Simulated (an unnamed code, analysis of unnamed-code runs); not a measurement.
## The vacancy V_Cl (F centre) in NaCl (Fm-3m) at charge 0

How does the lattice of NaCl (Fm-3m) respond to V_Cl (F centre) at charge 0, and which states lie at the filling edge? The model is a cell of 54 host atoms with 1 Cl taken out.

Program: the unnamed code. Level of theory: plane-wave PAW DFT, PBEsol; relaxation and single points of a defect supercell. Results are calculated unless marked as measured.

## Step 1: Starting point

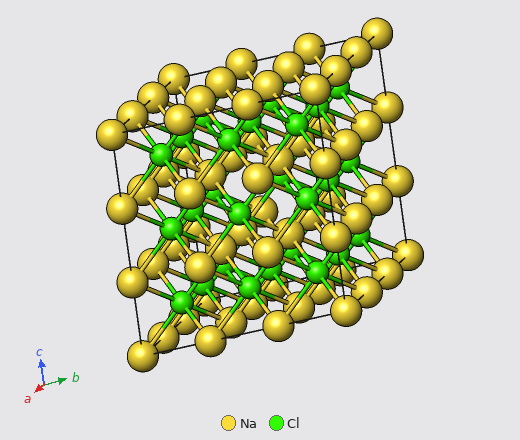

Start, viewed slightly off an axis; sodium yellow, chlorine green. Bonds to atoms that aren't drawn are left out. Some periodic images of atoms are drawn too.

The cell holds 53 atoms: 27 Na and 26 Cl. Cell: a = 11.879 Å, b = 11.879 Å, c = 11.879 Å, α = 60.0°, β = 60.0°, γ = 60.0°. It derives from NaCl (space group Fm-3m). Nearest the centre at fractional (0.500, 0.500, 0.500): Na46 at 2.80 Å, Na50 at 2.80 Å, Na34 at 2.80 Å, Na28 at 2.80 Å, Na44 at 2.80 Å, Na32 at 2.80 Å, Cl10 at 3.96 Å, Cl22 at 3.96 Å.

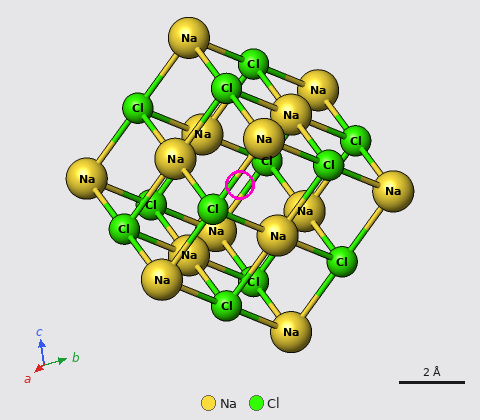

The atoms within 5 Å of the centre. A ring marks the centre wherever it is empty.

Structure file:

```xyz
53
Lattice="0.0000 8.4000 8.4000 8.4000 0.0000 8.4000 8.4000 8.4000 0.0000" Properties=species:S:1:pos:R:3 pbc="T T T"
Na    0.0000    0.0000    0.0000
Cl    2.8000    2.8000    2.8000
Na    2.8000    2.8000    0.0000
Cl    5.6000    5.6000    2.8000
Na    5.6000    5.6000    0.0000
Cl    8.4000    8.4000    2.8000
Na    2.8000    0.0000    2.8000
Cl    5.6000    2.8000    5.6000
Na    5.6000    2.8000    2.8000
Cl    8.4000    5.6000    5.6000
Na    8.4000    5.6000    2.8000
Cl   11.2000    8.4000    5.6000
Na    5.6000    0.0000    5.6000
Cl    8.4000    2.8000    8.4000
Na    8.4000    2.8000    5.6000
Cl   11.2000    5.6000    8.4000
Na   11.2000    5.6000    5.6000
Cl   14.0000    8.4000    8.4000
Na    0.0000    2.8000    2.8000
Cl    2.8000    5.6000    5.6000
Na    2.8000    5.6000    2.8000
Cl    5.6000    8.4000    5.6000
Na    5.6000    8.4000    2.8000
Cl    8.4000   11.2000    5.6000
Na    2.8000    2.8000    5.6000
Cl    5.6000    5.6000    8.4000
Na    5.6000    5.6000    5.6000
Na    8.4000    8.4000    5.6000
Cl   11.2000   11.2000    8.4000
Na    5.6000    2.8000    8.4000
Cl    8.4000    5.6000   11.2000
Na    8.4000    5.6000    8.4000
Cl   11.2000    8.4000   11.2000
Na   11.2000    8.4000    8.4000
Cl   14.0000   11.2000   11.2000
Na    0.0000    5.6000    5.6000
Cl    2.8000    8.4000    8.4000
Na    2.8000    8.4000    5.6000
Cl    5.6000   11.2000    8.4000
Na    5.6000   11.2000    5.6000
Cl    8.4000   14.0000    8.4000
Na    2.8000    5.6000    8.4000
Cl    5.6000    8.4000   11.2000
Na    5.6000    8.4000    8.4000
Cl    8.4000   11.2000   11.2000
Na    8.4000   11.2000    8.4000
Cl   11.2000   14.0000   11.2000
Na    5.6000    5.6000   11.2000
Cl    8.4000    8.4000   14.0000
Na    8.4000    8.4000   11.2000
Cl   11.2000   11.2000   14.0000
Na   11.2000   11.2000   11.2000
Cl   14.0000   14.0000   14.0000
```

The host's dielectric constants go in as inputs: 2.57 for the electrons alone, 6.01 with the ions, from a response run on this crystal (DFPT, PBEsol) at that run's own cell.

The cell's shortest repeat is 11.9 Å.

The run is spin-polarised, with the moment locked to 1 μB.

## Step 2: Relaxing the atoms, PBEsol

Each atom starts 0.05 Å or so off its site in a random direction: a symmetric start keeps its symmetry, and would miss off-centre moves and Jahn–Teller distortions. Forces are taken at the zone centre alone. The electron count is odd, so at least one spin is unpaired; this run locks the moment at 1 μB.

The input, q0_M1.relax_smeared/input.yaml:

```yaml
crystal:
  lattice:
    - [0.0, 2.8, 2.8]
    - [2.8, 0.0, 2.8]
    - [2.8, 2.8, 0.0]
  atoms:
    - { symbol: Na, position: [0.0, 0.0, 0.0] }
    - { symbol: Cl, position: [0.5, 0.5, 0.5] }
  supercell: [3, 3, 3]
  defects: [{ vacancy: 27 }]
basis:
  ecutwfc: 420
  xc_grid: 2
hamiltonian:
  xc: pbesol
kpoints:
  mp_grid: { grid: [1, 1, 1] }
magnetization:
  spin_polarized: true
  initial_magnetization: 1
  spin_locking: { lock_magnetization: hard }
scf:
  occupations: { method: fermi_dirac, width: 0.01 }
  max_iter: 100
output:
  forces: true
  charged_corrections: { epsilon: 2.57, static_epsilon: 6.01 }
relax:
  f_tol: 0.01
  max_steps: 80
  random_displacement: { amplitude: 0.05, seed: 7 }
checkpoint:
  write: "../q0_M1.relax_smeared.run"
  compress: false
  write_wavefunctions: true
  write_every: 100000
```

Launch:

```sh
dft run input.yaml --threads 4 --pin off --max-ram 7536MiB --backend cpu --events-out ev --progress --plain --runs-dir out
```

Numbers of over 12 decimals in the logs are rounded to 6 here.

The log of the run:

```text
[... repeated set-up lines and file paths are left out, and long positions are rounded to six places ...]
Engine: dft, x86_64-unknown-linux-gnu
Pseudopotentials: kind: paw
Pseudopotential: Na, paw, valence charge 9, recommended cutoff 420 eV (normal), Na.paw
Pseudopotential: Cl, paw, valence charge 7, recommended cutoff 420 eV (normal), Cl.paw
Functional definition: PBEsol
  exchange = pbesol_x
  correlation = pbesol_c
Crystal: 53 atoms, lattice volume = 1185.408 Å³
Basis set: ecut = 420 eV, 23289 PW (Γ), exchange–correlation on 160×160×160 points (8 copies of the dense FFT grid, shifted against one another)
Bands: 266, of which v1, the nominal top of the filled ones, is band 213 counted from 1 (212 counted from 0)
Symmetry: 1 space group operations
k-points: 1
Non-local potential: Na, projectors of the file, l = 0: 3, l = 1: 2, l = 2: 1
Non-local potential: Cl, projectors of the file, l = 0: 2, l = 1: 2, l = 2: 2
PAW form: soft (Blöchl's): semilocal exchange-correlation on the pseudo side does not see the compensation charge
PAW frozen core: Na, regenerated for the run's functional, and the local potential with it (the file was generated under x = pbe(κ = 0.804, μ = 0.219515), c = pbe(β = 0.066725))
PAW frozen core: Cl, regenerated for the run's functional, and the local potential with it (the file was generated under x = pbe(κ = 0.804, μ = 0.219515), c = pbe(β = 0.066725))
PAW one-centre angular grid: Na, 110 points (default); XC on 64 Gauss nodes
PAW one-centre angular grid: Cl, 110 points (default); XC on 64 Gauss nodes
Initial density: superposition of atomic densities (chi_scale 0.1, normalization cell, long waves kept (reshape's long-wave potential 0.26 eV rms))
Starting moments: Σ|m| = 1 μB on 53 of 53 sites
Initial wavefunctions: pseudopotential atomic-orbital guess
Functional: x = pbesol(κ = 0.804, μ = 0.123457), c = pbesol(β = 0.046)
SCF iter   1: F=—  HF=-67548.104942 eV  |F-HF|=—  |Δ(HF+E_count)|=         —  Δρ=3.55e-2 (↑3.36e-2 ↓3.55e-2)  dr2=5.32e1  dr2_m=4.03e-2  M=1.000 μB ∫|m|=1.009 μB  β_m=0.30  ethr=3.10e-3  ⟨swp⟩=6.0  Hψ=1884  notcnv=0  defer=16
preconditioner: auto → Resta (q_TF=auto, 2.300 Å⁻¹)  ε∞=3.0  [insulator: Δε(μ)=2.001 eV  Ē_g=11.074 eV  σ=0.010 eV  W_gap=1.00  n_scr=258 (ndim 8)  ℏωp=15.6 eV  f_vac=0.003  D(μ)=0.00/eV (n_scr^D=0)  ε∞_Penn≈3.0]
spin=Collinear: Resta preconditioning applied to the charge; magnetization (m = ρ↑ − ρ↓) channel mixes plain (no charge-response kernel on spin).
SCF iter   2: F=—  HF=-67532.030355 eV  |F-HF|=—  |Δ(HF+E_count)|=    1.61e1  Δρ=2.11e-2 (↑1.97e-2 ↓2.11e-2)  dr2=2.08e1  dr2_m=2.13e-2  M=1.000 μB ∫|m|=1.009 μB  β_m=0.52  ethr=3.10e-3  ⟨swp⟩=2.0  Hψ=992  notcnv=0  defer=98
SCF iter   3: F=—  HF=-67522.534126 eV  |F-HF|=—  |Δ(HF+E_count)|=    9.50e0  Δρ=4.21e-3 (↑4.08e-3 ↓4.21e-3)  dr2=1.13e0  dr2_m=9.99e-4  M=1.000 μB ∫|m|=1.030 μB  β_m=0.76  ethr=3.10e-3  ⟨swp⟩=3.0  Hψ=876  notcnv=0  defer=98
SCF iter   4: F=—  HF=-67522.066394 eV  |F-HF|=—  |Δ(HF+E_count)|=   4.68e-1  Δρ=6.40e-4 (↑6.00e-4 ↓6.40e-4)  dr2=2.66e-2  dr2_m=5.87e-5  M=1.000 μB ∫|m|=1.028 μB  β_m=0.85  ethr=2.67e-4  ⟨swp⟩=4.0  Hψ=1058  notcnv=0  defer=94
SCF iter   5: F=—  HF=-67522.077187 eV  |F-HF|=—  |Δ(HF+E_count)|=   1.08e-2  Δρ=3.32e-4 (↑3.32e-4 ↓3.28e-4)  dr2=3.17e-3  dr2_m=4.18e-6  M=1.000 μB ∫|m|=1.028 μB  β_m=0.86  ethr=6.27e-6  ⟨swp⟩=3.5  Hψ=882  notcnv=0  defer=94
SCF iter   6: F=—  HF=-67522.078818 eV  |F-HF|=—  |Δ(HF+E_count)|=   1.63e-3  Δρ=6.11e-5 (↑6.01e-5 ↓6.11e-5)  dr2=2.61e-4  dr2_m=8.47e-8  M=1.000 μB ∫|m|=1.029 μB  β_m=0.92  ethr=7.46e-7  ⟨swp⟩=2.5  Hψ=868  notcnv=0  defer=94
SCF iter   7: F=—  HF=-67522.080253 eV  |F-HF|=—  |Δ(HF+E_count)|=   1.44e-3  Δρ=1.28e-5 (↑1.28e-5 ↓1.28e-5)  dr2=6.22e-6  dr2_m=1.57e-8  M=1.000 μB ∫|m|=1.029 μB  β_m=0.96  ethr=6.13e-8  ⟨swp⟩=2.0  Hψ=697  notcnv=0  defer=94
SCF iter   8: F=-67522.080267 eV  HF=-67522.080268 eV  |F-HF|=5.06e-7  |Δ(HF+E_count)|=   1.48e-5  Δρ=2.46e-6 (↑2.30e-6 ↓2.46e-6)  dr2=2.51e-7  dr2_m=6.03e-10  M=1.000 μB ∫|m|=1.029 μB  ethr=5.88e-10  ⟨swp⟩=3.0  Hψ=1390  notcnv=0
SCF 1 converged in 8 iterations: F = -67522.080267 eV  dr2 = 2.51e-7
  greatest PAW one-centre occupation: 0.999 electrons in one spin orbital (limit 2), on the Na atom at site 33 (counted from 0), in its partial waves of l = 0
relax step   1: F+E_penalty+E_count = -67522.08026741 eV  Δ(F+E_penalty+E_count) = +0.000e0 eV  max|allowed force component| = 1.668e-1 eV/Å  Δτ_max = 0.0000 Å  (8 SCF iters, dr2 threshold 2.50e-6 eV, accepted)
[... the SCF cycles and remarks between the steps are left out from here to the last step ...]
relax step   2: F+E_penalty+E_count = -67522.20799491 eV  Δ(F+E_penalty+E_count) = -1.277e-1 eV  max|allowed force component| = 7.725e-2 eV/Å  Δτ_max = 0.0785 Å  (6 SCF iters, dr2 threshold 1.74e-6 eV, accepted)
relax step   3: F+E_penalty+E_count = -67522.23233508 eV  Δ(F+E_penalty+E_count) = -2.434e-2 eV  max|allowed force component| = 3.010e-3 eV/Å  Δτ_max = 0.0348 Å  (6 SCF iters, dr2 threshold 3.73e-7 eV, accepted)
iter 1 solved again at ethr=1.64e-11 eV; its pass at ethr=3.10e-3 eV (dr2=6.98e-8 eV) is discarded
SCF iter   1: F=—  HF=-67522.232335 eV  |F-HF|=—  |Δ(HF+E_count)|=         —  Δρ=1.28e-6 (↑1.26e-6 ↓1.28e-6)  dr2=6.98e-8  dr2_m=8.20e-11  M=1.000 μB ∫|m|=1.032 μB  β_m=0.30  ethr=1.64e-11  ⟨swp⟩=1.0  Hψ=1441  notcnv=0  defer=90
SCF iter   2: F=-67522.232335 eV  HF=-67522.232335 eV  |F-HF|=2.97e-8  |Δ(HF+E_count)|=   1.65e-8  Δρ=9.07e-7 (↑8.89e-7 ↓9.07e-7)  dr2=3.97e-8  dr2_m=5.08e-11  M=1.000 μB ∫|m|=1.032 μB  ethr=1.64e-11  ⟨swp⟩=3.0  Hψ=967  notcnv=0
SCF 4 converged in 2 iterations: F = -67522.232335 eV  dr2 = 3.97e-8
relax step   4: F+E_penalty+E_count = -67522.23233509 eV  Δ(F+E_penalty+E_count) = -1.078e-8 eV  max|allowed force component| = 3.014e-3 eV/Å  Δτ_max = 0.0000 Å  (2 SCF iters, accepted)
NSCF: frozen V_eff on 1 k-points
the band table was solved once a step of the walk had ended and its energy, with any forces and stress, was formed, with the checks that follow a solve (2244 applications of the Hamiltonian). They found nothing against the state; [...]
SCF converged after 2 iterations
Magnetization: 1.0000 μB (213.0000 up, 212.0000 down)
Absolute magnetization: 1.0345 μB (∫|ρ↑−ρ↓|, with the PAW one-centre terms)
Spin contamination: 0.0008 ħ² per cell (⟨S²⟩ above its minimum at these occupations)
Per-site moments (μB) at R_I (Å): [(0.000821662, 1.151720), (0.000337393, 1.154549), (0.00192242, 1.153994), [... 50 left out ...]
Free energy (F): -67522.232335 eV
Harris-Foulkes:  -67522.232335 eV  (|F-HF|=2.97e-8)
Internal energy: -67522.232335 eV  (E = F + TS)
E sigma→0 (E₀):  -67522.232335 eV
Fermi energy:    5.326758 (↑ 5.739447, ↓ 3.363290) eV
--- Per-component energies (eV) ---
  E_band       = -6286.779322
  E_kinetic    = 7472.024749
  E_local      = -41377.499892  (includes V_loc(G=0)·N_el)
  E_nonlocal   = 3881.448111
  E_hartree    = 14619.932486
  E_xc         = -3808.850617
  E_vxc        = -4518.514834  (∫ρ·V_xc dr)
  E_paw        = -23531.902694  (= ΣΔE_a)
  E_vpaw       = -984.108794  (= ΣTr[D̂ρ^β])
  E_aug_tail   = 0.002069  (compensation charges beyond the density's cutoff)
  E_ewald      = -24780.902514
  E_core_change = 3.515967  (= ΣΔE_core)
  E_smearing   = -0.000000  (= −TS)
  E_closure    = -0.000000  (closes the sum)
  Σ components = -67522.232335   (vs F -67522.232335, Δ=0.00e0)
--- Forces (eV/Å), atoms counted from 1 ---
  atom   1  Na     0.00083790     0.00088591     0.00216370
  atom   2  Cl    -0.00021790    -0.00037402     0.00001313
  [... 9 atoms left out ...]
  atom  12  Cl     0.00037746    -0.00093580     0.00143173
  [... 3 atoms left out ...]
  atom  16  Cl     0.00198311    -0.00202419     0.00090541
  [... 11 atoms left out ...]
  atom  28  Na    -0.00070886     0.00080878    -0.00010439
  atom  29  Cl    -0.00077626     0.00022730     0.00094797
  [... 1 atom left out ...]
  atom  31  Cl     0.00138872     0.00046817     0.00118982
  atom  32  Na    -0.00083652     0.00028699    -0.00011344
  [... 1 atom left out ...]
  atom  34  Na    -0.00301443    -0.00036706     0.00025105
  [... 9 atoms left out ...]
  atom  44  Na     0.00118211     0.00112490    -0.00130058
  [... 1 atom left out ...]
  atom  46  Na    -0.00030221     0.00123392    -0.00056203
  [... 3 atoms left out ...]
  atom  50  Na    -0.00051024    -0.00014225     0.00171722
  [... 3 atoms left out ...]
  max |Σ_I F_I| component: 4.08e-5 eV/Å
--- Band table (eV) ---
  k-point 0 ↑: bands = ["-47.5670", "-47.5667", "-47.5664", "-47.5659", [... 258 left out ...] "11.0842", "11.0854", "11.0869", "11.0945"]
  k-point 0 ↓: bands = ["-47.5591", "-47.5587", "-47.5584", "-47.5579", [... 258 left out ...] "11.1002", "11.1019", "11.1026", "11.1041"]
--- Relaxed structure (4 steps of the walk, 4 accepted, 0 SCFs on fresh bases) ---
  F+E_penalty+E_count = -67522.23233509 eV   max|allowed force component| = 3.014e-3 eV/Å
  atoms:
    - { symbol: Na, position: [-0.000834, 0.000418, 1.027421408512642e-5] }
    - { symbol: Cl, position: [0.165902, 0.166983, 0.166786] }
    [... 9 atoms left out ...]
    - { symbol: Cl, position: [0.166611, 0.500342, 0.832789] }
    [... 3 atoms left out ...]
    - { symbol: Cl, position: [0.166656, 0.833038, 0.500138] }
    [... 11 atoms left out ...]
    - { symbol: Na, position: [0.330729, 0.332062, 0.668498] }
    - { symbol: Cl, position: [0.499172, 0.500467, 0.832752] }
    [... 1 atom left out ...]
    - { symbol: Cl, position: [0.499210, 0.833126, 0.167455] }
    - { symbol: Na, position: [0.330682, 0.669039, 0.331603] }
    [... 1 atom left out ...]
    - { symbol: Na, position: [0.330621, 0.669057, 0.668739] }
    [... 9 atoms left out ...]
    - { symbol: Na, position: [0.667913, 0.331959, 0.331390] }
    [... 1 atom left out ...]
    - { symbol: Na, position: [0.667627, 0.332059, 0.668431] }
    [... 3 atoms left out ...]
    - { symbol: Na, position: [0.667638, 0.668838, 0.331667] }
    [... 3 atoms left out ...]
```

Run time: 29 s. Hardware: 4 threads of Intel Xeon Platinum 8375C at 2.90GHz (Ice Lake), shared host; peak memory 2.1 GiB.

Relaxation path:

| step | energy less that of the first step (eV) | largest force component (eV/Å) |
| --- | --- | --- |
| 1 | 0.0000 | 0.1668 |
| 2 | -0.1277 | 0.0773 |
| 3 | -0.1521 | 0.0030 |
| 4 | -0.1521 | 0.0030 |

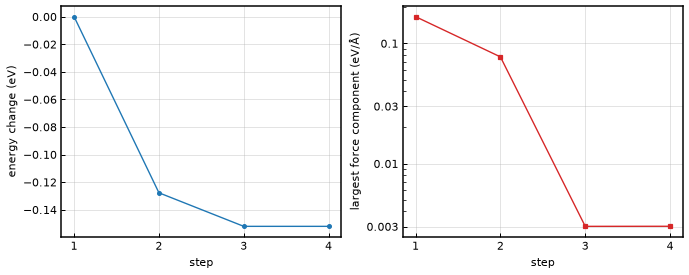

Energy and largest force along the relaxation.

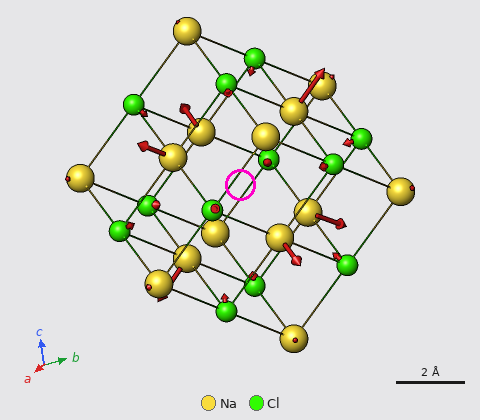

Displacements in the relaxation from the typed sites near the centre, exaggerated, the mean shift taken out; the longest in the cell stands for 0.03 Å. A ring marks the centre wherever it is empty.

The atoms that moved most (Å, from the sites as typed, ahead of the random displacement, the mean shift of all atoms taken out):

| atom | dx | dy | dz | length |
| --- | --- | --- | --- | --- |
| Na34 | 0.033 | 0.000 | 0.000 | 0.033 |
| Na44 | -0.032 | 0.000 | 0.001 | 0.032 |
| Na32 | 0.001 | -0.031 | 0.000 | 0.031 |
| Na28 | 0.000 | -0.001 | -0.030 | 0.030 |
| Na50 | 0.000 | 0.000 | 0.029 | 0.029 |
| Na46 | 0.000 | 0.028 | 0.000 | 0.028 |
| Cl45 | 0.000 | -0.007 | -0.006 | 0.009 |
| Cl16 | -0.006 | 0.007 | 0.000 | 0.009 |

The largest force component ends at 0.0030 eV/Å, within the tolerance of 0.01 eV/Å. The energy fell by 0.15 eV, counted from the randomly displaced start.

Neighbours of the ideal centre at the end:

| atom | distance (Å) |
| --- | --- |
| Na46 | 2.823 |
| Na50 | 2.826 |
| Na44 | 2.828 |
| Na28 | 2.833 |
| Na32 | 2.837 |
| Na34 | 2.837 |
| Cl45 | 3.945 |
| Cl39 | 3.945 |
| Cl43 | 3.948 |
| Cl22 | 3.950 |
| Cl24 | 3.950 |
| Cl29 | 3.951 |
| Cl26 | 3.952 |
| Cl33 | 3.953 |
| Cl31 | 3.954 |
| Cl12 | 3.957 |

(Part 1 of 2 ends here.)

[Logs are printed without paths, hosts, clocks, repeated set-up lines and the standing remarks that a program may print on its own settings, such as how far it seeks lower states.]

[Hosts, paths, dates, database ids (printed as entryN), source tags and the programs' standing remarks are cut or masked in the printed files.]

[A defect's name tells the site on which it was built; relaxed atoms can leave that site.]

[For some hosts the program warned that the k-mesh of the response run may be too coarse for force constants and the static dielectric constant; such warnings are not shown here.]
